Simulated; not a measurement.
# Magnetic order in a calculation of KTiS₂

KTiS₂, trigonal, space group R3m (No. 160). Collinear spins, PBEsol+U. Red arrows stand for moments up, blue ones for moments down; the arrows' direction in space is only a way to draw them. Other atoms are drawn small. Thin lines mark a cell that repeats in the calculation.

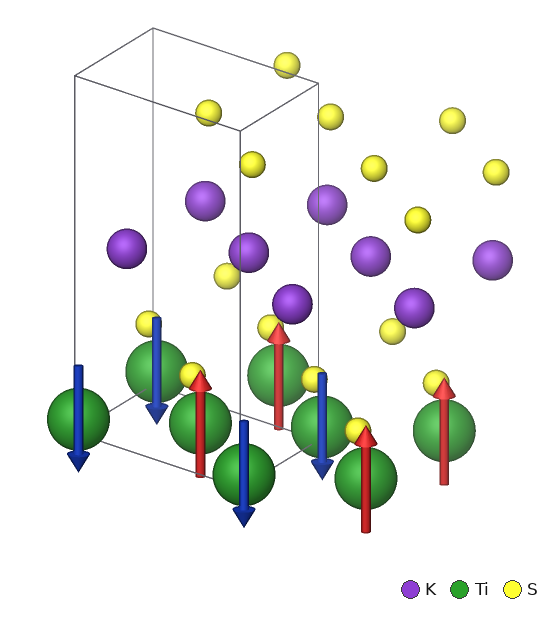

The Ti atoms carry 0.80 μB each, as the program attributes them to the atoms. Counted once each, as many moments point up as down, so the order is antiferromagnetic; the picture shows some atoms more than once. Seen from any one Ti atom, of the 6 Ti at 3.65 Å, 2 are parallel and 4 antiparallel; of the 6 Ti at 6.32 Å, 2 are parallel and 4 antiparallel. One run doesn't tell whether another order has a lower energy.

Cost of the run (SCF, PBEsol+U, spin-polarised, KTiS2, 8 atoms, k-mesh 10×10×5, cutoff 420 eV): 2.2 min of wall time on 2 threads of Arm Neoverse V2, shared host.
